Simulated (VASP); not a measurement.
Run report: ScAlN2, dielectric calculation (part 1 of 2)

- system: ScAlN2 (I4₁/amd, 8 atoms in the cell)
- method: Kohn-Sham DFT of a periodic cell, PBE, VASP PAW PBE potentials, recommended, no spin polarisation (VASP 6.6.1)

The structure derives from a Materials Project entry. It belongs to a series of runs on one base structure; here: grid = ENCUT=300 k=7x7x7 EDIFF=1e-08 PREC=Accurate LREAL=False SIGMA=0.01.

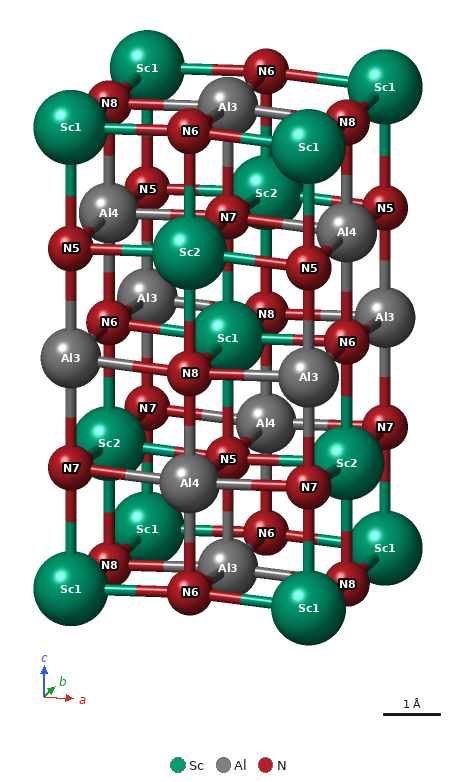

*The structure as given in the input (ball-and-stick view of the cell 2 times as large as that of the calculation, set on its symmetry axes, seen slightly off an axis; atoms are numbered from 1 in the order of the input). An atom can appear more than once, as a periodic image.*

Near neighbours in the periodic cell (some may lie outside the picture): Sc has 6 N at 2.20 Å; Al has 6 N at 1.99 to 2.20 Å; N has 3 Al at 1.99 to 2.20 Å and 3 Sc at 2.20 Å.

INCAR:
```
PREC = Accurate
ENCUT = 300
EDIFF = 1E-8
ISMEAR = 0
SIGMA = 0.01
LREAL = F
LASPH = T
NELM = 100
ALGO = Normal
ISIF = 2
LWAVE = F
LCHARG = F
GGA = PE
LEPSILON = T
```

KPOINTS:
```
Automatic mesh
0
Gamma
  7 7 7
```

POSCAR:
```
ScAlN2
1.0
   -2.1994840000      2.1994840000      4.1986215000
    2.1994840000     -2.1994840000      4.1986215000
    2.1994840000      2.1994840000     -4.1986215000
Sc Al N
2 2 4
Direct
    0.0000000000      0.0000000000      0.0000000000
    0.7500000000      0.2500000000      0.5000000000
    0.5000000000      0.5000000000      0.0000000000
    0.2500000000      0.7500000000      0.5000000000
    0.7375140000      0.7375140000      0.0000000000
    0.0124860000      0.5124860000      0.5000000000
    0.2624860000      0.2624860000      0.0000000000
    0.4875140000      0.9875140000      0.5000000000
```

Hardware: 1 thread of Intel Xeon (Granite Rapids), 192 GiB of memory available, shared host.

Launch command:
```bash
cat potpaw_PBE.64/Sc_sv/POTCAR potpaw_PBE.64/Al/POTCAR potpaw_PBE.64/N/POTCAR > POTCAR
mpirun -np 1 vasp_std > vasp.out
```

OSZICAR:
```
N       E                     dE             d eps       ncg     rms          rms(c)
DAV:   1     0.483561325050E+03    0.48356E+03   -0.15835E+04  2448   0.113E+03
DAV:   2     0.218359794312E+01   -0.48138E+03   -0.47154E+03  2912   0.508E+02
DAV:   3    -0.729927854918E+02   -0.75176E+02   -0.71644E+02  3968   0.159E+02
DAV:   4    -0.765380455352E+02   -0.35453E+01   -0.35237E+01  3680   0.361E+01
DAV:   5    -0.765899062378E+02   -0.51861E-01   -0.51682E-01  3648   0.553E+00    0.232E+01
DAV:   6    -0.649289567992E+02    0.11661E+02   -0.62104E+01  3488   0.559E+01    0.100E+01
DAV:   7    -0.649685335075E+02   -0.39577E-01   -0.27760E+00  3582   0.118E+01    0.652E+00
DAV:   8    -0.648857917085E+02    0.82742E-01   -0.54354E-01  3344   0.487E+00    0.126E+00
DAV:   9    -0.648667096914E+02    0.19082E-01   -0.59483E-02  3368   0.132E+00    0.570E-01
DAV:  10    -0.648646382804E+02    0.20714E-02   -0.14228E-02  3456   0.955E-01    0.129E-01
[... 130 further cycles ...]
RMM:  10    -0.174391630101E+01    0.14734E-03   -0.58010E-05  4174   0.254E-02    0.334E-03
RMM:  11    -0.174393651300E+01   -0.20212E-04   -0.33343E-05  4491   0.135E-02    0.142E-03
RMM:  12    -0.174390410356E+01    0.32409E-04   -0.33591E-05  4331   0.854E-03    0.884E-04
RMM:  13    -0.174395383331E+01   -0.49730E-04   -0.77517E-06  4395   0.769E-03    0.289E-04
RMM:  14    -0.174395255676E+01    0.12766E-05   -0.55734E-06  4447   0.745E-03    0.108E-04
RMM:  15    -0.174395595938E+01   -0.34026E-05   -0.45899E-06  4587   0.751E-03    0.843E-05
RMM:  16    -0.174395832507E+01   -0.23657E-05   -0.95127E-06  4645   0.768E-03    0.456E-05
RMM:  17    -0.174395797910E+01    0.34597E-06   -0.78169E-06  4603   0.774E-03    0.132E-05
RMM:  18    -0.174395821022E+01   -0.23112E-06   -0.82207E-06  4565   0.781E-03    0.209E-05
RMM:  19    -0.174395888412E+01   -0.67389E-06   -0.10061E-05  4611   0.783E-03    0.599E-06
```

Parts of OUTCAR:
```
PREC = Accurate
   ENCUT = 300
   EDIFF = 1E-8
   ISMEAR = 0
   LREAL = F
   LASPH = T
   NELM = 100
   ISIF = 2
   GGA = PE
   LEPSILON = T

 Found     40 irreducible k-points:

 Following reciprocal coordinates:
            Coordinates               Weight
  0.000000  0.000000  0.000000      1.000000
  0.142857  0.000000 -0.000000      8.000000
  0.285714  0.000000 -0.000000      8.000000
  0.428571 -0.000000  0.000000      8.000000
  0.142857  0.142857 -0.000000      8.000000
  0.285714  0.142857  0.000000     16.000000
   k-points           NKPTS =     40   k-points in BZ     NKDIM =     40   number of bands    NBANDS=     29
   number of dos      NEDOS =    301   number of ions     NIONS =      8
   total plane-waves  NPLWV =  27000
   dimension x,y,z NGX =    30 NGY =   30 NGZ =   30
   dimension x,y,z NGXF=    60 NGYF=   60 NGZF=   60
   ions per type =               2   2   4
   NGX,Y,Z   is equivalent  to a cutoff of   9.54,  9.54,  9.54 a.u.
   NGXF,Y,Z  is equivalent  to a cutoff of  19.09, 19.09, 19.09 a.u.
 SYSTEM =  unknown system
   PREC   = accura    normal or accurate (medium, high low for compatibility)
   ISTART =      0    job   : 0-new  1-cont  2-samecut
   ICHARG =      2    charge: 1-file 2-atom 10-const
   ISPIN  =      1    spin polarized calculation?
   LNONCOLLINEAR =      F non collinear calculations
   LSORBIT =      F    spin-orbit coupling
   LASPH  =      T    aspherical Exc in radial PAW
   ENCUT  =  300.0 eV  22.05 Ry    4.70 a.u.   7.38  7.38  7.38*2*pi/ulx,y,z
   NELM   =    100;   NELMIN=  2; NELMDL= -5     # of ELM steps
   EDIFF  = 0.1E-07   stopping-criterion for ELM
   LREAL  =      F    real-space projection
   EDIFFG = 0.1E-06   stopping-criterion for IOM
   NSW    =      0    number of steps for IOM
   IBRION =     -1    ionic relax: 0-MD 1-quasi-New 2-CG
   NFREE  =      0    steps in history (QN), initial steepest desc. (CG)
   ISIF   =      2    stress and relaxation
   ISYM   =      2    0-nonsym 1-usesym 2-fastsym
   POTIM  = 0.5000    time-step for ionic-motion
   TEBEG  =    0.0;   TEEND  =   0.0 temperature during run
   PSTRESS=    0.0 pullay stress
   NELECT =      48.0000    total number of electrons
   NUPDOWN=      -1.0000    fix difference up-down
   EMIN   =  10.00;   EMAX   =-10.00  energy-range for DOS
   EFERMI =   0.00;   METHOD = LEGACY
   ISMEAR =     0;   SIGMA  =   0.01  broadening in eV -4-tet -1-fermi 0-gaus
   EFERMI_NEDOS =   21; number of points for ismear=-14 and -15
   IALGO  =     38    algorithm
   IMIX   =      4    mixing-type and parameters
     AMIX     =   0.40;   BMIX     =  1.00
     AMIX_MAG =   1.60;   BMIX_MAG =  1.00
  volume/ion in A,a.u.               =      10.16        68.54
  Fermi-wavevector in a.u.,A,eV,Ry     =   1.373681  2.595880 25.674176  1.886999
  Thomas-Fermi vector in A             =   2.499176
   LORBIT       =      0    0 simple, 1 ext, 2 COOP (PROOUT), +10 PAW based schemes
   GGA     = PE    functional components
   LHFCALC =     F    Hartree Fock is set to
   AEXX    =    0.0000 exact exchange contribution
   IVDW    =     0    specifies the selected vdW correction
   LEPSILON=     T    determine dielectric tensor
   LRPA    =     F    only Hartree local field effects (RPA)
 non-spin polarized calculation
 Gauss-broadening in eV      SIGMA  =   0.01
  energy-cutoff  :      300.00
  volume of cell :       81.25
 maximum number of plane-waves:       991
 NGX is ok and might be reduce to    30
   NGX = 15   NGY = 15   NGZ = 15

--------------------------------------- Ionic step        1  -------------------------------------------

 number of electron      47.9999977 magnetization

 E-fermi :   7.3234     XC(G=0): -11.9352     alpha+bet :-16.7191

 val. band max:        7.2830088654   @ k =   0.0000   0.0000   0.0000
 cond. band min:       8.3290839541   @ k =  -0.4286   0.4286   0.4286
 fundamental gap:      1.0460750887
 Fermi energy:         7.3234181146

 k-point     1 :       0.0000    0.0000    0.0000
  band No.  band energies     occupation
      1     -40.8667      2.00000
      2     -40.7599      2.00000
      3     -19.7863      2.00000
      4     -19.6316      2.00000
      5     -19.6316      2.00000
      6     -19.4741      2.00000
      7     -19.4741      2.00000
      8     -19.4197      2.00000
      9      -8.3690      2.00000
     10      -5.9782      2.00000
     11      -5.8565      2.00000
     12      -5.7560      2.00000
     13       2.5334      2.00000
     14       2.6679      2.00000
     15       2.6679      2.00000
     16       3.2167      2.00000
     17       3.2822      2.00000
     18       3.2822      2.00000
     19       4.0429      2.00000
     20       6.0756      2.00000
     21       6.0756      2.00000
     22       6.8027      2.00000
     23       7.2830      2.00000
     24       7.2830      2.00000
     25       8.3431      0.00000
     26      10.1368      0.00000
     27      10.1368      0.00000
     28      10.9873      0.00000
     29      11.1265      0.00000

 k-point     2 :       0.1429    0.0000   -0.0000
  band No.  band energies     occupation
      1     -40.8626      2.00000
      2     -40.7636      2.00000
      3     -19.7876      2.00000
      4     -19.6542      2.00000
      5     -19.6370      2.00000
      6     -19.4754      2.00000
      7     -19.4674      2.00000
      8     -19.4106      2.00000
      9      -8.2145      2.00000
     10      -6.0849      2.00000
     11      -5.8292      2.00000
     12      -5.6954      2.00000
     13       2.0967      2.00000
     14       2.5435      2.00000
     15       2.5604      2.00000
     16       2.8456      2.00000
     17       3.4682      2.00000
     18       4.0158      2.00000
     19       4.5612      2.00000
     20       5.7589      2.00000
     21       5.8557      2.00000
     22       6.3211      2.00000
     23       6.8089      2.00000
     24       7.1009      2.00000
     25       8.8767      0.00000
     26      10.0306      0.00000
     27      10.2197      0.00000
     28      11.2987      0.00000
     29      11.3899      0.00000

 k-point     3 :       0.2857    0.0000   -0.0000
  band No.  band energies     occupation
      1     -40.8521      2.00000
      2     -40.7735      2.00000
      3     -19.7934      2.00000
      4     -19.7020      2.00000
      5     -19.6484      2.00000
      6     -19.4724      2.00000
      7     -19.4544      2.00000
      8     -19.3999      2.00000
      9      -7.7891      2.00000
     10      -6.2074      2.00000
     11      -6.0565      2.00000
     12      -5.4834      2.00000
     13       1.7670      2.00000
     14       2.3379      2.00000
     15       2.4326      2.00000
     16       2.5952      2.00000
     17       3.7832      2.00000
     18       4.5219      2.00000
     19       4.8443      2.00000
     20       5.1591      2.00000
     21       5.3751      2.00000
     22       5.5609      2.00000
     23       6.5418      2.00000
     24       6.6362      2.00000
     25       9.7367      0.00000
     26      10.0471      0.00000
     27      10.4357      0.00000
     28      11.6639      0.00000
     29      11.9332      0.00000

 k-point     4 :       0.4286   -0.0000    0.0000
  band No.  band energies     occupation
      1     -40.8412      2.00000
      2     -40.7840      2.00000
      3     -19.7985      2.00000
      4     -19.7394      2.00000
      5     -19.6563      2.00000
      6     -19.4630      2.00000
      7     -19.4450      2.00000
      8     -19.3986      2.00000
      9      -7.1991      2.00000
     10      -6.5689      2.00000
     11      -6.2260      2.00000
     12      -5.3236      2.00000
     13       1.7804      2.00000
     14       2.2118      2.00000
     15       2.4724      2.00000
     16       2.6446      2.00000
     17       3.5275      2.00000
     18       4.0026      2.00000
     19       4.4674      2.00000
     20       4.8090      2.00000
     21       5.5861      2.00000
     22       5.9604      2.00000
     23       6.1048      2.00000
     24       6.4167      2.00000
     25       9.6278      0.00000
     26      10.9900      0.00000
     27      11.0464      0.00000
     28      11.8789      0.00000
     29      11.9139      0.00000
```

The VASP run behind this (8 atoms in its input) took 9.6 min on one MPI rank of Intel Xeon 6975P-C (Granite Rapids). The machine was shared, so the time is rough.
